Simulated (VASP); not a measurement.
## MnSi with PBEsol + D3(BJ) + U: from relaxation to properties

What structure and properties does PBEsol + D3(BJ) + U give MnSi, and how near are they to the measured ones? The steps: relaxing cell and atoms (PBEsol + D3(BJ) + U), second relaxation, single point with fields (PBEsol + D3(BJ) + U), band structure (PBEsol + D3(BJ) + U), total and projected DOS (PBEsol + D3(BJ) + U), vibrations at Γ (PBEsol + D3(BJ) + U), volume scan with PBEsol + D3(BJ) + U, fit for PBEsol + D3(BJ) + U and optical spectrum (PBEsol + D3(BJ) + U). The start is a cell from a database of measured crystal structures.

Main program and level: VASP 6.6.1; PBEsol with D3(BJ), DFT+U (Mn d 5 eV), spin-polarised from a ferromagnetic start; plane waves and PAW (Mn_pv, Si).

The experiments to compare with:

“Strain in epitaxial MnSi films on Si(111) in the thick film limit studied by polarization-dependent extended x-ray absorption fine structure” (2016, arxiv:1611.07736) quotes from earlier work for MnSi, B20 cubic (bulk, quoted from literature, 300 K): lattice constant a 4.556 Å [literature room-temperature value quoted as background].

For MnSi, cubic B20 (cleaved single crystal, RRR about 100, 17 K), “A Raman study of the temperature and magnetic field dependence of electronic and lattice properties in MnSi” (2014, arxiv:1401.2003) gives, by Raman scattering, 532.3 nm: Raman mode (E (lower)) 196.9 ± 0.2 cm⁻¹ [measured in the helimagnetic phase below TC]; Raman mode (E (upper)) 323.4 ± 0.2 cm⁻¹ [measured in the helimagnetic phase below TC].

“On Curie temperature of B20-MnSi films” (2022, pmc:9525690) quotes from earlier work for MnSi, B20 cubic (bulk, literature value): moment of Mn (saturation moment per Mn) 0.4 μB [Literature value used as input for phase content; rounded, temperature and field not …].

The database entry behind the starting cell differs from later determinations by our own check (0.1 to 0.3 % short, probably kX units), so it need not match the best structure at ambient conditions.

### 1. Starting point

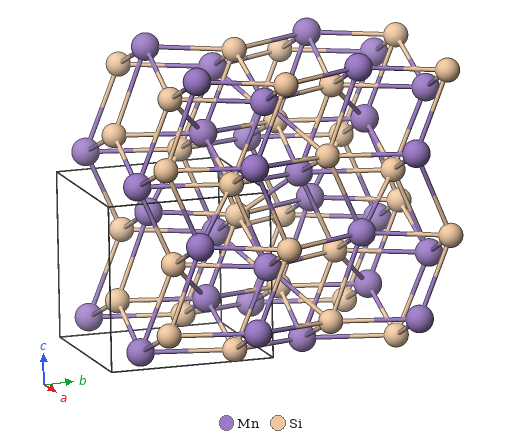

Start, viewed from a free direction; manganese light purple, silicon light orange. 2×2×2 cells are drawn.

As a file:

```xyz
8
Lattice="4.5480 0.0000 0.0000 0.0000 4.5480 0.0000 0.0000 0.0000 4.5480" Properties=species:S:1:pos:R:3 pbc="T T T"
Mn    0.6276    0.6276    0.6276
Mn    1.6464    3.9204    2.9016
Mn    2.9016    1.6464    3.9204
Mn    3.9204    2.9016    1.6464
Si    3.8476    3.8476    3.8476
Si    2.9744    0.7004    1.5736
Si    1.5736    2.9744    0.7004
Si    0.7004    1.5736    2.9744
```

### 2. Relaxing cell and atoms (PBEsol + D3(BJ) + U)

The start need not lie at this functional's minimum. ISIF = 3 frees volume, shape and positions, and EDIFFG sets the threshold on forces and stress at which the search stops. PBEsol restores the gradient expansion of exchange and is tuned for the cells of solids. A dispersion term adds the long-range attraction that semilocal functionals lack. D3 with Becke-Johnson damping keeps a finite attraction at short range. A Hubbard U penalises fractional filling of the localised shell, which semilocal functionals favour.

File INCAR:

```
SYSTEM = MnSi
PREC = Accurate
ENCUT = 400
EDIFF = 1E-06
NELM = 100
ISMEAR = 0
SIGMA = 0.05
LREAL = .FALSE.
ALGO = Normal
GGA = PS
IVDW = 12
NBANDS = 56
ISPIN = 2
MAGMOM = 4 4 4 4 0 0 0 0
LDAU = .TRUE.
LDAUTYPE = 2
LDAUL = 2 -1
LDAUU = 5 0
LDAUJ = 0 0
LDAUPRINT = 1
LASPH = .TRUE.
LMAXMIX = 4
LORBIT = 11
LWAVE = .FALSE.
LCHARG = .FALSE.
KPAR = 4
IBRION = 2
NSW = 60
ISIF = 3
EDIFFG = -0.01
```

File POSCAR:

```
MnSi
1.0
    4.5480000000      0.0000000000      0.0000000000
    0.0000000000      4.5480000000      0.0000000000
    0.0000000000      0.0000000000      4.5480000000
Mn Si
4 4
Direct
    0.1380000000      0.1380000000      0.1380000000
    0.3620000000      0.8620000000      0.6380000000
    0.6380000000      0.3620000000      0.8620000000
    0.8620000000      0.6380000000      0.3620000000
    0.8460000000      0.8460000000      0.8460000000
    0.6540000000      0.1540000000      0.3460000000
    0.3460000000      0.6540000000      0.1540000000
    0.1540000000      0.3460000000      0.6540000000
```

File KPOINTS:

```
Automatic mesh
0
Gamma
5 5 5
0 0 0
```

PAW data sets: Mn_pv and Si (PBE family, release 64).

The run is started by

```console
$ mpirun -np 4 vasp_std
```

Log:

```text
[banner, memory and clock lines left out]
running    4 mpi-ranks, on    1 nodes
 distrk:  each k-point on    1 cores,    4 groups
 distr:  one band on    1 cores,    1 groups

 POSCAR found type information on POSCAR MnSi
 POSCAR found :  2 types and       8 ions
|                                                                             |
|               ----> ADVICE to this user running VASP <----                  |
|                                                                             |
|     You enforced a specific xc type in the INCAR file but a different       |
|     [... a line on the potential file left out ...]
|     I HOPE YOU KNOW WHAT YOU ARE DOING!                                     |
|                                                                             |

 LDA part: xc-table for (Slater+PW92), standard interpolation
 POSCAR, INCAR and KPOINTS ok, starting setup
 FFT: planning ... GRIDC
 FFT: planning ... GRID_SOFT
 FFT: planning ... GRID
 WAVECAR not read
 entering main loop
       N       E                     dE             d eps       ncg     rms          rms(c)
DAV:   1     0.725326111649E+03    0.72533E+03   -0.29848E+04  2472   0.121E+03
DAV:   2     0.518127620298E+00   -0.72481E+03   -0.67990E+03  2464   0.394E+02
DAV:   3    -0.498248607489E+02   -0.50343E+02   -0.48705E+02  2720   0.117E+02
DAV:   4    -0.508334689177E+02   -0.10086E+01   -0.10044E+01  2776   0.164E+01
DAV:   5    -0.508487155774E+02   -0.15247E-01   -0.15245E-01  2680   0.216E+00    0.370E+01
DAV:   6    -0.499696342033E+02    0.87908E+00   -0.41498E+01  2672   0.588E+01    0.282E+01
DAV:   7    -0.472272478854E+02    0.27424E+01   -0.12169E+01  2680   0.316E+01    0.110E+01
DAV:   8    -0.473785193595E+02   -0.15127E+00   -0.70499E-01  2856   0.352E+00    0.613E+00
DAV:   9    -0.473487978538E+02    0.29722E-01   -0.21137E-01  2904   0.312E+00    0.274E+00
DAV:  10    -0.473692503557E+02   -0.20453E-01   -0.54586E-02  2720   0.151E+00    0.142E+00
DAV:  11    -0.473734041572E+02   -0.41538E-02   -0.99554E-03  3032   0.702E-01    0.389E-01
DAV:  12    -0.473737163656E+02   -0.31221E-03   -0.27739E-03  2744   0.227E-01    0.203E-01
DAV:  13    -0.473737870295E+02   -0.70664E-04   -0.16935E-04  2736   0.661E-02    0.713E-02
DAV:  14    -0.473737865941E+02    0.43532E-06   -0.54889E-05  2744   0.403E-02    0.378E-02
DAV:  15    -0.473737912947E+02   -0.47005E-05   -0.97504E-06  2792   0.181E-02    0.131E-02
DAV:  16    -0.473737910368E+02    0.25785E-06   -0.12355E-06  1680   0.636E-03
   1 F= -.50495247E+02 E0= -.50494015E+02  d E =-.504952E+02  mag=    11.0420
 curvature:   0.00 expect dE= 0.000E+00 dE for cont linesearch  0.000E+00
 trial: gam= 0.00000 g(F)=  0.103E+00 g(S)=  0.146E+01 ort = 0.000E+00 (trialstep = 0.100E+01)
 search vector abs. value=  0.156E+01
 bond charge predicted
       N       E                     dE             d eps       ncg     rms          rms(c)
DAV:   1    -0.834035723597E+02   -0.36030E+02   -0.42481E+02  2504   0.208E+02    0.647E+01
DAV:   2    -0.821197633266E+02    0.12838E+01   -0.37531E+02  2696   0.149E+02    0.675E+01
DAV:   3    -0.444942786270E+02    0.37625E+02   -0.69472E+01  2560   0.630E+01    0.226E+01
DAV:   4    -0.469585188183E+02   -0.24642E+01   -0.70300E+00  2648   0.132E+01    0.149E+01
DAV:   5    -0.488068523873E+02   -0.18483E+01   -0.20846E+00  3200   0.105E+01    0.433E+00
DAV:   6    -0.487720527726E+02    0.34800E-01   -0.87406E-01  2864   0.397E+00    0.275E+00
DAV:   7    -0.487756556845E+02   -0.36029E-02   -0.12715E-01  2848   0.183E+00    0.239E+00
DAV:   8    -0.488322915808E+02   -0.56636E-01   -0.29238E-02  2976   0.142E+00    0.664E-01
DAV:   9    -0.488349560877E+02   -0.26645E-02   -0.11631E-02  3056   0.532E-01    0.470E-01
DAV:  10    -0.488375303203E+02   -0.25742E-02   -0.36185E-03  2784   0.370E-01    0.270E-01
DAV:  11    -0.488378921291E+02   -0.36181E-03   -0.42304E-04  2856   0.109E-01    0.212E-01
DAV:  12    -0.488380740968E+02   -0.18197E-03   -0.23009E-04  2848   0.146E-01    0.774E-02
DAV:  13    -0.488381676056E+02   -0.93509E-04   -0.99339E-05  2816   0.754E-02    0.300E-02
DAV:  14    -0.488381741512E+02   -0.65456E-05   -0.98827E-06  2568   0.163E-02    0.911E-03
DAV:  15    -0.488381765286E+02   -0.23774E-05   -0.20817E-06  1888   0.939E-03    0.880E-03
DAV:  16    -0.488381773379E+02   -0.80934E-06   -0.93604E-07  1632   0.686E-03
   2 F= -.51498623E+02 E0= -.51495575E+02  d E =-.100338E+01  mag=    13.6382
[... from here on, the cycles between the ionic steps are left out ...]
   3 F= -.51557742E+02 E0= -.51555040E+02  d E =-.106250E+01  mag=    14.1956
   4 F= -.51561053E+02 E0= -.51558109E+02  d E =-.106581E+01  mag=    15.5161
   5 F= -.51578167E+02 E0= -.51574387E+02  d E =-.108292E+01  mag=    15.0096
   6 F= -.51585500E+02 E0= -.51583443E+02  d E =-.109025E+01  mag=    15.2976
   7 F= -.51586704E+02 E0= -.51584591E+02  d E =-.109146E+01  mag=    15.2325
   8 F= -.51591549E+02 E0= -.51589595E+02  d E =-.484558E-02  mag=    15.2389
   9 F= -.51594182E+02 E0= -.51592388E+02  d E =-.747822E-02  mag=    15.2458
  10 F= -.51594616E+02 E0= -.51592952E+02  d E =-.434420E-03  mag=    15.2784
  11 F= -.51594638E+02 E0= -.51592962E+02  d E =-.456593E-03  mag=    15.2728
  12 F= -.51594638E+02 E0= -.51592965E+02  d E =-.456549E-03  mag=    15.2736
 curvature:  -0.66 expect dE=-0.551E-04 dE for cont linesearch -0.956E-07
 trial: gam= 0.09453 g(F)=  0.704E-04 g(S)=  0.125E-04 ort =-0.117E-04 (trialstep = 0.139E+01)
 search vector abs. value=  0.892E-04
 bond charge predicted
       N       E                     dE             d eps       ncg     rms          rms(c)
DAV:   1    -0.491455677737E+02    0.69860E-03   -0.66728E-03  3264   0.142E+00    0.871E-02
DAV:   2    -0.491457407071E+02   -0.17293E-03   -0.19144E-03  2760   0.261E-01    0.392E-02
DAV:   3    -0.491457458508E+02   -0.51437E-05   -0.63024E-05  2712   0.565E-02    0.183E-02
DAV:   4    -0.491457439713E+02    0.18796E-05   -0.41691E-06  2472   0.130E-02    0.110E-02
DAV:   5    -0.491457429716E+02    0.99973E-06   -0.17004E-06  1784   0.104E-02
  13 F= -.51594720E+02 E0= -.51593026E+02  d E =-.818252E-04  mag=    15.2720
 trial-energy change:   -0.000082  1 .order   -0.000081   -0.000114   -0.000048
 step:   2.3968(harm=  2.3968)  dis= 0.00133  next Energy=   -51.594736 (dE=-0.981E-04)
 reached required accuracy - stopping structural energy minimisation
```

Wall time 5.3 min (4 MPI ranks of Intel Xeon Platinum 8488C (Sapphire Rapids), shared host); peak memory 0.93 GiB.

The logs omit lines about the potential files and the build; timing stands in the text.

(Continued in part 2 of 11.)

[Lines on the potential files, build, host, timing and source positions are cut from VASP's logs without a mark.]

[Logs are printed without paths, hosts, clocks, repeated set-up lines and the standing remarks that a program may print on its own settings, such as how far it seeks lower states.]

[Hosts, paths, dates, database ids (printed as entryN), source tags and the programs' standing remarks are cut or masked in the printed files.]

[A measured line is paired with the nearest computed mode of its activity, which favours agreement.]

[In band tables of VASP the shares of atoms and orbitals are scaled to a sum of 1 inside the atoms' spheres.]
